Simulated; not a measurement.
Molecular dynamics of Si2H3OF3 (part 1 of 2)

Si2H3OF3, SMILES F[Si](F)(F)O[SiH3], computed with RKS BLYP-d3bj/6-31G*.

The geometry comes from this level: PBE0-D4/def2-TZVP. Figures and captions count atoms from 1; the log counts them from 0 in places.

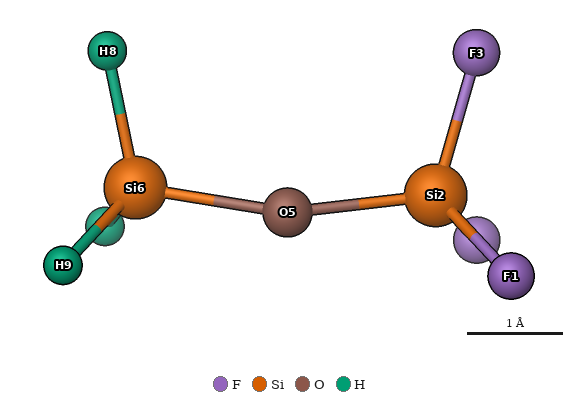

*The structure as given in the input (ball-and-stick view, seen at a tilt; atoms are numbered from 1 in the order of the input).*

Bond lengths as drawn: F–Si 1.57 Å, H–Si 1.48 Å and O–Si 1.58 to 1.65 Å.

Input
```yaml
crystal:
  periodic: [false, false, false]
  atoms:
    - {symbol: F, position_ang: [2.246258, -1.593292, -0.042013]}
    - {symbol: Si, position_ang: [1.126574, -0.764032, -0.760815]}
    - {symbol: F, position_ang: [1.821529, 0.350220, -1.622131]}
    - {symbol: F, position_ang: [0.364342, -1.723082, -1.743272]}
    - {symbol: O, position_ang: [0.142056, -0.135237, 0.310349]}
    - {symbol: Si, position_ang: [-1.130358, 0.762742, 0.841836]}
    - {symbol: H, position_ang: [-2.381604, 0.220128, 0.261544]}
    - {symbol: H, position_ang: [-0.939772, 2.170455, 0.418928]}
    - {symbol: H, position_ang: [-1.160625, 0.665898, 2.318475]}
basis:
  gaussian: {orbitals: "6-31G*"}
hamiltonian: {xc: {name: BLYP}, dispersion: d3bj}
md: {timestep: 2 fs, n_steps: 30, ensemble: nve, temperature: 700, initial_velocities: maxwell_boltzmann, seed: 437}
```

Machine: 4 threads of Arm Neoverse V1, 23 GiB of memory available, shared host.

Run as:
```bash
dft run in.yaml --threads 4 --pin off --events-out ev --progress --plain --max-ram 10444MiB
```

What the program printed
```
Functional definition: BLYP
  name "BLYP"
  cite "Becke, Phys. Rev. A 38, 3098 (1988) doi:10.1103/PhysRevA.38.3098"
  cite "Lee, Yang & Parr, Phys. Rev. B 37, 785 (1988) doi:10.1103/PhysRevB.37.785"
  parameter beta = 0.0042
  parameter a = 0.04918
  parameter b = 0.132
  parameter c = 0.2533
  parameter d = 0.349
  exchange = b88_x(beta = beta)
  correlation = lyp_c(a = a, b = b, c = c, d = d)
1059 factors; their error is unknown
mean field evaluation 1: about -25997.2170 eV, gradient 7.7e1 eV
mean field evaluation 2: about -25969.5725 eV, gradient 1.5e2 eV
mean field evaluation 4: about -26006.3443 eV, gradient 9.2e0 eV
mean field evaluation 8: about -26006.4676 eV, gradient 5.1e-2 eV
mean field evaluation 16: about -26006.3796 eV, gradient 3.9e-5 eV
mean field -26006.37955361 eV, -955.7168208380 hartree, gradient 3.9e-5 eV, S^2 0.000000; 0 other end points of the search recorded, 0 dependent functions left out
the calculation of the forces begins
reference -26006.37991436 eV, -955.7168340954 hartree; 33, 33 occupied and 71, 71 virtual orbitals, 1059 factors
md step     0: t =     0.00 fs  T =   700.0 K  F+E_penalty+E_count = -26006.75985556 eV  E_kin = 0.633374 eV  conserved = -26006.12648157 eV  (25 SCF iters)
these checks for a lower state are left out or cut short: starts, cluster_reference, orbital_swaps, neighbouring_geometries, increment
1059 factors; their error is unknown
mean field -26006.28775292 eV, -955.7134472249 hartree, gradient 2.2e-5 eV, S^2 0.000000; 0 other end points of the search recorded, 0 dependent functions left out
the calculation of the forces begins
reference -26006.28811455 eV, -955.7134605144 hartree; 33, 33 occupied and 71, 71 virtual orbitals, 1059 factors
md step     1: t =     2.00 fs  T =   620.1 K  F+E_penalty+E_count = -26006.66738869 eV  E_kin = 0.561042 eV  conserved = -26006.10634706 eV  (28 SCF iters, 3 dispersion substeps)
[... from here on the SCF iterations and repeated set-up lines of each step are left out, up to the last step ...]
md step     2: t =     4.00 fs  T =   475.1 K  F+E_penalty+E_count = -26006.52263924 eV  E_kin = 0.429896 eV  conserved = -26006.09274370 eV  (28 SCF iters, 3 dispersion substeps)
md step     3: t =     6.00 fs  T =   480.4 K  F+E_penalty+E_count = -26006.53314811 eV  E_kin = 0.434687 eV  conserved = -26006.09846103 eV  (28 SCF iters, 3 dispersion substeps)
md step     4: t =     8.00 fs  T =   547.3 K  F+E_penalty+E_count = -26006.61163423 eV  E_kin = 0.495188 eV  conserved = -26006.11644591 eV  (27 SCF iters, 3 dispersion substeps)
md step     5: t =    10.00 fs  T =   449.4 K  F+E_penalty+E_count = -26006.51718105 eV  E_kin = 0.406666 eV  conserved = -26006.11051472 eV  (28 SCF iters, 3 dispersion substeps)
md step     6: t =    12.00 fs  T =   353.8 K  F+E_penalty+E_count = -26006.40107871 eV  E_kin = 0.320100 eV  conserved = -26006.08097880 eV  (28 SCF iters, 3 dispersion substeps)
md step     7: t =    14.00 fs  T =   512.7 K  F+E_penalty+E_count = -26006.58357768 eV  E_kin = 0.463934 eV  conserved = -26006.11964326 eV  (28 SCF iters, 3 dispersion substeps)
md step     8: t =    16.00 fs  T =   555.0 K  F+E_penalty+E_count = -26006.61570748 eV  E_kin = 0.502138 eV  conserved = -26006.11356902 eV  (28 SCF iters, 3 dispersion substeps)
md step     9: t =    18.00 fs  T =   447.5 K  F+E_penalty+E_count = -26006.50063478 eV  E_kin = 0.404918 eV  conserved = -26006.09571708 eV  (29 SCF iters, 3 dispersion substeps)
md step    10: t =    20.00 fs  T =   434.9 K  F+E_penalty+E_count = -26006.48957270 eV  E_kin = 0.393467 eV  conserved = -26006.09610526 eV  (27 SCF iters, 3 dispersion substeps)
md step    11: t =    22.00 fs  T =   523.7 K  F+E_penalty+E_count = -26006.58384788 eV  E_kin = 0.473891 eV  conserved = -26006.10995651 eV  (27 SCF iters, 3 dispersion substeps)
md step    12: t =    24.00 fs  T =   501.8 K  F+E_penalty+E_count = -26006.57511580 eV  E_kin = 0.454002 eV  conserved = -26006.12111418 eV  (29 SCF iters, 3 dispersion substeps)
md step    13: t =    26.00 fs  T =   310.1 K  F+E_penalty+E_count = -26006.36920721 eV  E_kin = 0.280563 eV  conserved = -26006.08864438 eV  (29 SCF iters, 3 dispersion substeps)
md step    14: t =    28.00 fs  T =   309.3 K  F+E_penalty+E_count = -26006.38142760 eV  E_kin = 0.279885 eV  conserved = -26006.10154226 eV  (28 SCF iters, 3 dispersion substeps)
md step    15: t =    30.00 fs  T =   389.7 K  F+E_penalty+E_count = -26006.47245797 eV  E_kin = 0.352566 eV  conserved = -26006.11989159 eV  (29 SCF iters, 3 dispersion substeps)
md step    16: t =    32.00 fs  T =   291.9 K  F+E_penalty+E_count = -26006.36405243 eV  E_kin = 0.264132 eV  conserved = -26006.09992082 eV  (29 SCF iters, 3 dispersion substeps)
md step    17: t =    34.00 fs  T =   225.3 K  F+E_penalty+E_count = -26006.29659700 eV  E_kin = 0.203892 eV  conserved = -26006.09270488 eV  (28 SCF iters, 3 dispersion substeps)
md step    18: t =    36.00 fs  T =   318.9 K  F+E_penalty+E_count = -26006.38900761 eV  E_kin = 0.288588 eV  conserved = -26006.10041928 eV  (29 SCF iters, 3 dispersion substeps)
md step    19: t =    38.00 fs  T =   443.4 K  F+E_penalty+E_count = -26006.51874803 eV  E_kin = 0.401240 eV  conserved = -26006.11750753 eV  (27 SCF iters, 3 dispersion substeps)
md step    20: t =    40.00 fs  T =   395.3 K  F+E_penalty+E_count = -26006.46512438 eV  E_kin = 0.357646 eV  conserved = -26006.10747836 eV  (28 SCF iters, 3 dispersion substeps)
md step    21: t =    42.00 fs  T =   373.3 K  F+E_penalty+E_count = -26006.42283861 eV  E_kin = 0.337765 eV  conserved = -26006.08507373 eV  (28 SCF iters, 3 dispersion substeps)
md step    22: t =    44.00 fs  T =   558.4 K  F+E_penalty+E_count = -26006.62716041 eV  E_kin = 0.505293 eV  conserved = -26006.12186758 eV  (28 SCF iters, 3 dispersion substeps)
md step    23: t =    46.00 fs  T =   587.5 K  F+E_penalty+E_count = -26006.64272273 eV  E_kin = 0.531546 eV  conserved = -26006.11117700 eV  (29 SCF iters, 3 dispersion substeps)
md step    24: t =    48.00 fs  T =   488.7 K  F+E_penalty+E_count = -26006.53881504 eV  E_kin = 0.442143 eV  conserved = -26006.09667250 eV  (29 SCF iters, 3 dispersion substeps)
md step    25: t =    50.00 fs  T =   478.2 K  F+E_penalty+E_count = -26006.53027363 eV  E_kin = 0.432656 eV  conserved = -26006.09761758 eV  (29 SCF iters, 3 dispersion substeps)
md step    26: t =    52.00 fs  T =   546.7 K  F+E_penalty+E_count = -26006.60537058 eV  E_kin = 0.494641 eV  conserved = -26006.11072934 eV  (29 SCF iters, 3 dispersion substeps)
md step    27: t =    54.00 fs  T =   501.0 K  F+E_penalty+E_count = -26006.57169039 eV  E_kin = 0.453344 eV  conserved = -26006.11834682 eV  (28 SCF iters, 3 dispersion substeps)
md step    28: t =    56.00 fs  T =   336.9 K  F+E_penalty+E_count = -26006.39044293 eV  E_kin = 0.304850 eV  conserved = -26006.08559259 eV  (28 SCF iters, 3 dispersion substeps)
md step    29: t =    58.00 fs  T =   393.5 K  F+E_penalty+E_count = -26006.46236561 eV  E_kin = 0.356057 eV  conserved = -26006.10630881 eV  (28 SCF iters, 3 dispersion substeps)
these checks for a lower state are left out or cut short: starts, cluster_reference, orbital_swaps, neighbouring_geometries, increment
1059 factors; their error is unknown
mean field -26006.17762660 eV, -955.7094001571 hartree, gradient 5.5e-6 eV, S^2 0.000000; 0 other end points of the search recorded, 0 dependent functions left out
the calculation of the forces begins
reference -26006.17798434 eV, -955.7094133038 hartree; 33, 33 occupied and 71, 71 virtual orbitals, 1059 factors
1059 factors; their error is unknown
mean field evaluation 256: about -26006.2661 eV, gradient 1.2e-1 eV
mean field -26006.17762660 eV, -955.7094001571 hartree, gradient 5.4e-6 eV, S^2 0.000000; 1 other end points of the search recorded, 0 dependent functions left out
the calculation of the forces begins
reference -26006.17798434 eV, -955.7094133038 hartree; 33, 33 occupied and 71, 71 virtual orbitals, 1059 factors
md step    30: t =    60.00 fs  T =   493.2 K  F+E_penalty+E_count = -26006.56352961 eV  E_kin = 0.446233 eV  conserved = -26006.11729705 eV  (28 SCF iters, 3 dispersion substeps)
```

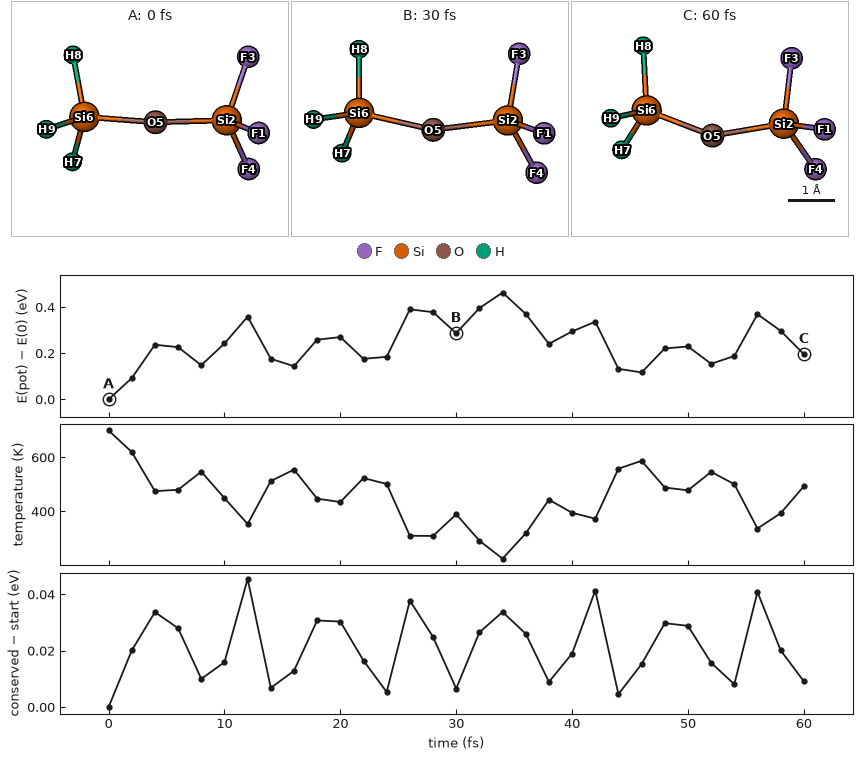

*Frames of the molecular dynamics (ball-and-stick, seen at a tilt) above the curves, on which the letters mark them.*

The trajectory kept here has 31 frames over 60 fs. The temperature starts at 700 K, ranges from 225 to 700 K and averages 426 K over the second half. The potential energy ends 0.196 eV above its first value. The conserved quantity stays within 0.046 eV. After an unweighted best fit of the last frame on the first, the root-mean-square displacement is 0.24 Å, and F3 has moved furthest (0.41 Å).

```
Total energy: -26006.56388735 eV, -955.7235949778 hartree
Atom 0 at     2.389481    -1.601839    -0.122081 Å, force    -0.519722     0.297974     0.355377 eV/Å
Atom 1 at     1.097794    -0.822808    -0.679258 Å, force    -0.407589    -1.717613    -1.998052 eV/Å
Atom 2 at     1.568405     0.467580    -1.451742 Å, force     0.671061     0.955145    -0.470058 eV/Å
Atom 3 at     0.460361    -1.806408    -1.841919 Å, force     0.482015     0.668085     1.214677 eV/Å
Atom 4 at    -0.049385    -0.340389     0.333282 Å, force     1.180120    -1.625036    -0.100874 eV/Å
Atom 5 at    -1.001272     0.896446     0.761271 Å, force    -1.640878     1.489577     0.173133 eV/Å
Atom 6 at    -2.405601     0.603838     0.320091 Å, force     0.126168     0.024160    -0.023293 eV/Å
Atom 7 at    -0.632305     2.261286     0.235800 Å, force     0.173278    -0.325504    -0.022813 eV/Å
Atom 8 at    -0.938653     0.879519     2.208354 Å, force    -0.064453     0.233211     0.871903 eV/Å
Dipole moment:    -0.163135     0.226442     0.263182 e Å
```

Trajectory as extended XYZ (Å, eV, eV/Å), 31 frames, from step=0 to step=30
```
9
Properties=species:S:1:pos:R:3:forces:R:3 step=0 time_fs=0.0 energy=-26006.75986 temperature=700.0
F     2.2463   -1.5933   -0.0420    0.9558  -0.7107   0.6591
Si    1.1266   -0.7640   -0.7608   -0.0176   0.0157  -0.0422
F     1.8215    0.3502   -1.6221    0.5742   0.9648  -0.7076
F     0.3643   -1.7231   -1.7433   -0.6713  -0.8101  -0.8133
O     0.1421   -0.1352    0.3103   -0.1371   0.0435   0.6006
Si   -1.1304    0.7627    0.8418   -0.4143   0.2932   0.1810
H    -2.3816    0.2201    0.2615   -0.2123  -0.0317  -0.0505
H    -0.9398    2.1705    0.4189   -0.0292   0.2166  -0.0301
H    -1.1606    0.6659    2.3185   -0.0481   0.0188   0.2030
9
Properties=species:S:1:pos:R:3:forces:R:3 step=1 time_fs=2.0 energy=-26006.66739 temperature=620.1
F     2.2509   -1.6005   -0.0548    0.6345  -0.4589   0.5554
Si    1.1078   -0.7658   -0.7533    1.3907   0.4065  -0.7445
F     1.8272    0.3686   -1.6220   -0.0074   0.1969  -0.0982
F     0.3796   -1.7374   -1.7418   -0.8446  -0.8513  -0.9262
O     0.1374   -0.1423    0.3164   -0.3824   0.1801   0.8072
Si   -1.1255    0.7699    0.8413   -1.4638   0.7453  -0.9800
H    -2.4544    0.1803    0.2256    0.9823   0.5539   0.5066
H    -0.9184    2.2395    0.4005   -0.1907  -0.8034   0.2428
H    -1.1297    0.6596    2.2938   -0.1184   0.0309   0.6370
9
Properties=species:S:1:pos:R:3:forces:R:3 step=2 time_fs=4.0 energy=-26006.52264 temperature=475.1
F     2.2569   -1.6087   -0.0665    0.2786  -0.1806   0.4320
Si    1.0909   -0.7671   -0.7469    2.5482   0.5809  -1.3066
F     1.8329    0.3874   -1.6220   -0.5004  -0.4328   0.3883
F     0.3931   -1.7534   -1.7421   -0.9234  -0.7816  -0.9285
O     0.1317   -0.1489    0.3244   -0.5170   0.2445   0.9024
Si   -1.1226    0.7780    0.8394   -1.8449   0.9183  -1.1004
H    -2.4895    0.1617    0.2090    1.3881   0.7786   0.6957
H    -0.9042    2.2779    0.3913   -0.2557  -1.2037   0.3393
H    -1.1032    0.6544    2.2934   -0.1736   0.0764   0.5778
9
Properties=species:S:1:pos:R:3:forces:R:3 step=3 time_fs=6.0 energy=-26006.53315 temperature=480.4
F     2.2634   -1.6172   -0.0773   -0.0528   0.0841   0.3152
Si    1.0776   -0.7675   -0.7422    3.2912   0.5903  -1.6519
F     1.8376    0.4053   -1.6212   -0.8721  -0.8944   0.7286
F     0.4047   -1.7710   -1.7444   -0.9084  -0.5955  -0.8174
O     0.1249   -0.1549    0.3346   -0.4670   0.1904   0.8169
Si   -1.1223    0.7874    0.8359   -1.7564   0.7490  -0.3576
H    -2.4715    0.1729    0.2190    1.2164   0.7334   0.6161
H    -0.8999    2.2701    0.3952   -0.2257  -1.0145   0.2657
H    -1.0834    0.6522    2.3152   -0.2252   0.1572   0.0846
9
Properties=species:S:1:pos:R:3:forces:R:3 step=4 time_fs=8.0 energy=-26006.61163 temperature=547.3
F     2.2698   -1.6256   -0.0874   -0.3187   0.3090   0.2208
Si    1.0687   -0.7671   -0.7398    3.5727   0.5028  -1.7623
F     1.8405    0.4214   -1.6190   -1.1202  -1.1987   0.9330
F     0.4145   -1.7898   -1.7483   -0.8172  -0.3117  -0.6138
O     0.1169   -0.1604    0.3467   -0.2286   0.0165   0.5419
Si   -1.1244    0.7978    0.8320   -1.0868   0.2869   0.8350
H    -2.4068    0.2122    0.2527    0.3534   0.3622   0.2249
H    -0.9042    2.2234    0.4092   -0.0879  -0.1988   0.0134
H    -1.0723    0.6560    2.3403   -0.2667   0.2318  -0.3929
9
Properties=species:S:1:pos:R:3:forces:R:3 step=5 time_fs=10.0 energy=-26006.51718 temperature=449.4
F     2.2755   -1.6333   -0.0971   -0.4996   0.4818   0.1567
Si    1.0648   -0.7661   -0.7399    3.4483   0.3567  -1.6821
F     1.8411    0.4350   -1.6149   -1.2562  -1.3682   1.0240
F     0.4227   -1.8093   -1.7535   -0.6745   0.0366  -0.3521
O     0.1083   -0.1660    0.3602    0.1242  -0.2273   0.1400
Si   -1.1280    0.8087    0.8292    0.3135  -0.2039   2.1512
H    -2.3286    0.2653    0.2950   -1.3121  -0.3884  -0.5174
H    -0.9119    2.1691    0.4237    0.1375   1.0473  -0.3616
H    -1.0713    0.6687    2.3503   -0.2812   0.2653  -0.5586
9
Properties=species:S:1:pos:R:3:forces:R:3 step=6 time_fs=12.0 energy=-26006.40108 temperature=353.8
F     2.2803   -1.6401   -0.1065   -0.5929   0.6007   0.1264
Si    1.0656   -0.7645   -0.7422    3.0310   0.1546  -1.4954
F     1.8391    0.4459   -1.6086   -1.2950  -1.4216   1.0235
F     0.4295   -1.8287   -1.7593   -0.5053   0.4134  -0.0680
O     0.1001   -0.1720    0.3740    0.4712  -0.4560  -0.2801
Si   -1.1311    0.8192    0.8294    1.2180  -0.2703   2.5543
H    -2.3007    0.3036    0.3175   -2.3271  -0.8444  -0.9711
H    -0.9144    2.1550    0.4244    0.2594   1.5773  -0.5353
H    -1.0811    0.6915    2.3389   -0.2592   0.2465  -0.3541
9
Properties=species:S:1:pos:R:3:forces:R:3 step=7 time_fs=14.0 energy=-26006.58358 temperature=512.7
F     2.2838   -1.6456   -0.1156   -0.6028   0.6662   0.1293
Si    1.0706   -0.7628   -0.7466    2.4279  -0.1079  -1.2621
F     1.8346    0.4539   -1.6004   -1.2474  -1.3672   0.9434
F     0.4352   -1.8472   -1.7654   -0.3308   0.7833   0.2041
O     0.0930   -0.1792    0.3871    0.7125  -0.5921  -0.6214
Si   -1.1326    0.8294    0.8331    0.1315   0.0665   1.1768
H    -2.3618    0.3096    0.3028   -1.0164  -0.2905  -0.4288
H    -0.9068    2.2012    0.4046    0.1337   0.6568  -0.2795
H    -1.1009    0.7238    2.3139   -0.2082   0.1849   0.1382
9
Properties=species:S:1:pos:R:3:forces:R:3 step=8 time_fs=16.0 energy=-26006.61571 temperature=555.0
F     2.2861   -1.6498   -0.1245   -0.5318   0.6766   0.1609
Si    1.0789   -0.7612   -0.7527    1.7015  -0.4171  -0.9770
F     1.8275    0.4591   -1.5901   -1.1170  -1.2023   0.7828
F     0.4403   -1.8641   -1.7710   -0.1679   1.1122   0.4311
O     0.0876   -0.1878    0.3987    0.8076  -0.6023  -0.8470
Si   -1.1339    0.8396    0.8384   -1.1097   0.5083  -0.4929
H    -2.4619    0.3044    0.2717    0.6134   0.3407   0.2395
H    -0.8942    2.2726    0.3741   -0.0460  -0.5307   0.0839
H    -1.1286    0.7632    2.2942   -0.1501   0.1146   0.6188
```

Time and hardware: the run behind this (9 atoms in its input) took 37 s (wall time) on 4 threads of Arm Neoverse V1. The machine was shared, so the time is rough. The program was a development build.
